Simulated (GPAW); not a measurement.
# Al2ZnSe4 (I-4): the Al K absorption edge

How does the Al K edge of Al2ZnSe4 (I-4) move when the bonds are compressed or stretched?

Calculated with GPAW 26.7.0; X-ray absorption from dipole matrix elements to empty bands, plane-wave PAW LDA.

## (1) Set-up

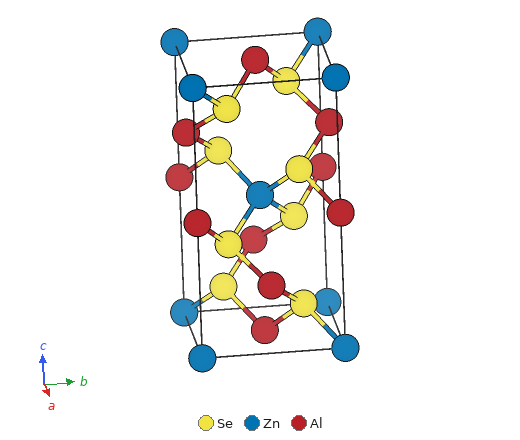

Start, viewed slightly off an axis; selenium yellow, zinc blue, aluminium red. This picture shows the conventional cell, with its axes. Bonds to atoms that aren't drawn are left out. Some periodic images of atoms are drawn too.

As a file:

```
Se Zn Al
1.0
    -2.75150    2.75150    5.45000
     2.75150   -2.75150    5.45000
     2.75150    2.75150   -5.45000
Se Zn Al
4 1 2
Direct
  0.13000 0.62000 0.01000
  0.88000 0.87000 0.49000
  0.61000 0.12000 0.99000
  0.38000 0.39000 0.51000
  0.00000 0.00000 0.00000
  0.50000 0.50000 0.00000
  0.75000 0.25000 0.50000
```

## (2) Ground state of the crystal

The ground state comes first: it tells whether the system has a gap, which decides how the excited electron is treated.

Contents of scf.py:

```python
import numpy as np
from ase import Atoms
from ase.parallel import parprint, paropen
from gpaw import GPAW, PW, FermiDirac, Mixer, MixerDif, setup_paths
from gpaw.test import gen
setup_paths.insert(0, '.')
gen('Al', name='nch1s', xcname='LDA', corehole=(1, 0, 0), write_xml=True)
from gpaw.mpi import world
world.barrier()

atoms = Atoms('Se4ZnAl2',
    cell=[[-2.7515, 2.7515, 5.45],
     [2.7515, -2.7515, 5.45],
     [2.7515, 2.7515, -5.45]],
    scaled_positions=[[0.13, 0.62, 0.01],
     [0.88, 0.87, 0.49],
     [0.61, 0.12, 0.99],
     [0.38, 0.39, 0.51],
     [0, 0, 0],
     [0.5, 0.5, 0],
     [0.75, 0.25, 0.5]],
    pbc=True)
atoms.calc = calc = GPAW(legacy_gpaw=True, mode=PW(430, force_complex_dtype=True), xc='LDA', setups={5: 'nch1s'},
    kpts={'size': (6, 6, 6), 'gamma': True}, occupations=FermiDirac(0.05),
    charge=0, mixer=Mixer(0.1, 5, 50), maxiter=150,
    convergence={'density': 0.0001, 'eigenstates': 1e-6}, txt='scf.txt')
energy = atoms.get_potential_energy() + calc.get_reference_energy()
ef = calc.get_fermi_level()
out = dict(energy=energy, fermi=ef, forces=atoms.get_forces().tolist())
parprint(f'all-electron energy {energy:.4f} eV, Fermi level {ef:.4f} eV')
ev = np.array([[calc.get_eigenvalues(k, s) for k in range(len(calc.get_ibz_k_points()))] for s in range(calc.get_number_of_spins())])
out['homo'], out['lumo'], out['counts'] = ev[ev < ef].max(), ev[ev > ef].min(), sorted(set((ev < ef).sum((0, 2)).tolist()))
out['filled'] = (ev[:, 0] < ef).sum(1).tolist()
import json
with paropen('out.json', 'w') as f:
    json.dump(out, f)
```

Run with:

```bash
> OMP_NUM_THREADS=1 mpirun -n 4 gpaw python scf.py
```

Numbers of over 12 decimals in the logs are rounded to 6 here.

Log:

```text
Input parameters:
  convergence: {density: 0.0001,
                eigenstates: 1e-06}
  kpts: {gamma: True,
         size: (6, 6, 6)}
  maxiter: 150
  mixer: {backend: pulay,
          beta: 0.1,
          method: separate,
          nmaxold: 5,
          weight: 50}
  mode: {ecut: 430.0,
         force_complex_dtype: True,
         name: pw}
  occupations: {fixmagmom: False,
                name: fermi-dirac,
                width: 0.05}
  setups: {5: nch1s}

Initialize ...

[... PAW data sets ...]

Reference energy: -326013.438887  # eV

Spin-paired calculation

[... convergence settings ...]
Symmetries present (total): 4
  [... symmetry matrices ...]

216 k-points: 6 x 6 x 6 Monkhorst-Pack grid + [1/12,1/12,1/12]
36 k-points in the irreducible part of the Brillouin zone
       k-points in crystal coordinates                weights
   0:     0.00000000    0.00000000    0.00000000          1/216
   1:     0.16666667   -0.16666667    0.00000000          4/216
   2:     0.16666667   -0.16666667    0.16666667          4/216
   3:     0.16666667    0.00000000    0.00000000          8/216
   4:     0.16666667    0.16666667   -0.16666667          2/216
   5:     0.33333333   -0.33333333   -0.16666667          4/216
   6:     0.33333333   -0.33333333    0.00000000          4/216
   7:     0.33333333   -0.33333333    0.16666667          4/216
   8:     0.33333333   -0.33333333    0.33333333          4/216
   9:     0.33333333   -0.16666667   -0.16666667          8/216
          ...
  35:     0.50000000    0.50000000    0.50000000          1/216

Wave functions: Plane wave expansion
  Cutoff energy: 430.000 eV
  Number of coefficients (min, max): 3327, 3363
  Pulay-stress correction: 0.000000 eV/Ang^3 (de/decut=0.000000)
  Using FFTW library
  Wavefunction extrapolation:
    Improved wavefunction reuse through dual PAW basis

Occupation numbers: Fermi-Dirac:
  width: 0.0500  # eV

Eigensolver
   Davidson(niter=2)

Densities:
  Coarse grid: 35*35*35 grid
  Fine grid: 70*70*70 grid
  Total Charge: 0.000000

Density mixing:
  Method: separate
  Backend: pulay
  Linear mixing parameter: 0.1
  old densities: 5
  Width of damping distribution: 1.1
  Damping of long wavelength oscillations: 50

[... Hamiltonian set-up ...]
Number of atoms: 7
Number of atomic orbitals: 33
Number of bands in calculation: 30
Number of valence electrons: 42
Bands to converge: occupied

... initialized

Initializing position-dependent things.

Density initialized from atomic densities
Creating initial wave functions:
  30 bands from LCAO basis set

            Se

        Al

          Al
          Se
            Se

              Se
        Zn

Atomic positions and initial magnetic moments

Positions:
   0 Se     1.375750   -1.320720    4.033000    ( 0.0000,  0.0000,  0.0000)
   1 Se     1.320720    1.375750    6.867000    ( 0.0000,  0.0000,  0.0000)
   2 Se     1.375750    4.072220   -1.417000    ( 0.0000,  0.0000,  0.0000)
   3 Se     1.430780    1.375750    1.417000    ( 0.0000,  0.0000,  0.0000)
   4 Zn     0.000000    0.000000    0.000000    ( 0.0000,  0.0000,  0.0000)
   5 Al     0.000000    0.000000    5.450000    ( 0.0000,  0.0000,  0.0000)
   6 Al     0.000000    2.751500    2.725000    ( 0.0000,  0.0000,  0.0000)

Unit cell:
           periodic     x           y           z      points  spacing
  1. axis:    yes   -2.751500    2.751500    5.450000    35     0.1404
  2. axis:    yes    2.751500   -2.751500    5.450000    35     0.1404
  3. axis:    yes    2.751500    2.751500   -5.450000    35     0.1112

  Lengths:   6.696567   6.696567   6.696567
  Angles:  131.479470 131.479470  71.052401

Effective grid spacing dv^(1/3) = 0.1567

iter:   1   -33.102745
iter:   2   -32.987750   -1.21  -1.03
iter:   3   -32.554188   -1.39  -1.10
iter:   4   -32.566086   -1.83  -1.36
iter:   5   -32.531170   -1.92  -1.61
iter:   6   -32.501165   -2.81  -2.21
iter:   7   -32.499926   -3.30  -2.38
iter:   8   -32.499519c  -4.20  -2.88
iter:   9   -32.499277c  -4.75  -2.92
iter:  10   -32.499263c  -5.54  -3.27
iter:  11   -32.499259c  -6.15c -3.44
iter:  12   -32.499259c  -5.95  -3.53
iter:  13   -32.499255c  -7.01c -3.88
iter:  14   -32.499251c  -6.08c -4.00
iter:  15   -32.499251c  -7.66c -4.67c

Converged after 15 iterations.

Dipole moment: (-2.187306, 2.187306, -0.000000) |e|*Ang

Energy contributions relative to reference atoms: (reference = -326013.438887)

Kinetic:        +56.881501
Potential:      -51.166278
External:        +0.000000
XC:             -38.018270
Entropy (-ST):   -0.000000
Local:           -0.196204
SIC:             +0.000000
--------------------------
Free energy:    -32.499251
Extrapolated:   -32.499251

Showing only first 2 kpts
 Kpt  Band  Eigenvalues  Occupancy
  0    19      3.47739    2.00000
  0    20      3.47739    2.00000
  0    21      5.66987    0.00000
  0    22      6.16616    0.00000

  1    19      3.12092    2.00000
  1    20      3.46818    2.00000
  1    21      6.43218    0.00000
  1    22      6.95425    0.00000

Fermi level: 4.53722

Gap: 2.192 eV
Transition (v -> c):
  (s=0, k=0, n=20, [0.00, 0.00, 0.00]) -> (s=0, k=0, n=21, [0.00, 0.00, 0.00])
No difference between direct/indirect transitions

Forces in eV/Ang:
  0 Se    0.30721    0.04956   -0.10189
  1 Se   -0.04956    0.30721    0.10189
  2 Se   -0.30721   -0.04956   -0.10189
  3 Se    0.04956   -0.30721    0.10189
  4 Zn    0.00000    0.00000    0.00000
  5 Al    0.00000    0.00000    0.00000
  6 Al    0.00000    0.00000    0.00000
Scalar-relativistic atomic LDA calculation for Al (Aluminium, Z=13)
Core hole in 1s state (1s occupation: 2.0)
450 radial gridpoints.
|------------------------------------------------|
|------------------------------------------------|
[... the atom generator's iteration count ...]

Energy contributions:
-------------------------
Kinetic:     +241.907748
XC:           -17.475820
Potential:   -466.184455
-------------------------
Total:       -241.752526

state      eigenvalue         ekin         rmax
-----------------------------------------------
1s^2.0 :   -55.275624    79.068605        0.079
2s^2.0 :    -3.950529    10.716381        0.498
2p^6.0 :    -2.562254     9.904148        0.428
3s^2.0 :    -0.287726     1.129441        2.062
3p^1.0 :    -0.102289     0.654006        2.636
-----------------------------------------------
(units: Bohr and Hartree)

Generating PAW setup
Kinetic energy of the core from tauc = 239.438228
Cutoffs:
rc(s)=2.050
rc(p)=2.050
rc(d)=2.050
rc(vbar)=1.845
rc(comp)=2.050
rc(nct)=2.050

Kinetic energy of the core states: 238.994859
Charge: 0.0
Core electrons: 10.0
Valence electrons: 3.0
Pseudo-core charge: 0.393537
Shape function alpha=2.380
Pseudo-electron charge 3.499916
state    eigenvalue         norm
--------------------------------
3s(2) :    -0.287726     1.053448
*s    :     0.712274
3p(1) :    -0.102289     0.999482
*p    :     0.897711
*d    :     0.000000
--------------------------------

Diagonalizing with gridspacing h=0.050

state   all-electron     PAW
-------------------------------
3s:      -0.287726    -0.287811
3p:      -0.102289    -0.102345
*d:                    0.027274
*f:                    0.064816
-------------------------------
all-electron energy -326045.9381 eV, Fermi level 4.5372 eV
```

Elapsed: 35 s, on 4 MPI ranks of Arm Neoverse V1, shared host; peak memory 0.25 GiB.

The mesh shows a gap of 2.19 eV, so the hole is first treated in a charged cell, without the excited electron.

## (3) Reference energy of the cell

The photon energy needs a difference of total energies, so the cell and mesh of the coming hole run are first run without a hole.

This run holds the same structure in another cell (a 6.697 → 5.503 Å, b 6.697 → 5.503 Å, α 131.5 → 114.3°, β 131.5 → 114.3°, γ 71.1 → 90.0°).

scf.py, as its differences from that of step 2:

```diff
@@ -11,9 +11,9 @@
 atoms = Atoms('Se4ZnAl2',
-    cell=[[-2.7515, 2.7515, 5.45],
-     [2.7515, -2.7515, 5.45],
-     [2.7515, 2.7515, -5.45]],
-    scaled_positions=[[0.13, 0.62, 0.01],
-     [0.88, 0.87, 0.49],
-     [0.61, 0.12, 0.99],
-     [0.38, 0.39, 0.51],
+    cell=[[-5.503, 0, 0],
+     [0, 5.503, 0],
+     [2.7515, -2.7515, -5.45]],
+    scaled_positions=[[0.38, 0.39, 0.26],
+     [0.13, 0.62, 0.74],
+     [0.88, 0.87, 0.26],
+     [0.61, 0.12, 0.74],
      [0, 0, 0],
@@ -23,3 +23,3 @@
 atoms.calc = calc = GPAW(legacy_gpaw=True, mode=PW(430, force_complex_dtype=True), xc='LDA', setups={5: 'nch1s'},
-    kpts={'size': (6, 6, 6), 'gamma': True}, occupations=FermiDirac(0.05),
+    kpts={'size': (4, 4, 4), 'gamma': True}, occupations=FermiDirac(0.02),
     charge=0, mixer=Mixer(0.1, 5, 50), maxiter=150,
```

Log:

```text
Input parameters:
  convergence: {density: 0.0001,
                eigenstates: 1e-06}
  kpts: {gamma: True,
         size: (4, 4, 4)}
  maxiter: 150
  mixer: {backend: pulay,
          beta: 0.1,
          method: separate,
          nmaxold: 5,
          weight: 50}
  mode: {ecut: 430.0,
         force_complex_dtype: True,
         name: pw}
  occupations: {fixmagmom: False,
                name: fermi-dirac,
[...]
warnings.warn('Using symmetrized grid: ({},{},{}).\n'.format(*N_c))
<dir> UserWarning: Using symmetrized grid: (35,35,35).

  warnings.warn('Using symmetrized grid: ({},{},{}).\n'.format(*N_c))
<dir> UserWarning: Initial realspace grid (27,27,35) inconsistent with symmetries.
  warnings.warn(
<dir> UserWarning: Using symmetrized grid: (35,35,35).

  warnings.warn('Using symmetrized grid: ({},{},{}).\n'.format(*N_c))
all-electron energy -326045.9365 eV, Fermi level 4.2875 eV
[key lines of the parts left out:]
Converged after 15 iterations.
Dipole moment: (-2.187252, -2.187252, -0.000000) |e|*Ang
Free energy:    -32.497629
Fermi level: 4.28752
```

It took 18 s on 4 MPI ranks; peak memory 0.23 GiB.

Reference energy: -326045.937 eV with the cores included.

(Continued in part 2 of 3.)

[Banner, clock and machine lines of the logs are left out without a mark of their own.]

[Logs are printed without paths, hosts, clocks, repeated set-up lines and the standing remarks that a program may print on its own settings, such as how far it seeks lower states.]

[Hosts, paths, dates, database ids (printed as entryN), source tags and the programs' standing remarks are cut or masked in the printed files.]

[Lists of maxima count a maximum above −3 eV only where it reaches 4 % of the highest in the window and stands out from its surroundings by 2 % of it (1.5 % where it reaches 55 %); shoulders and weaker maxima are passed over, and of the rest the first, up to two pre-edge ones and the few strongest are named.]
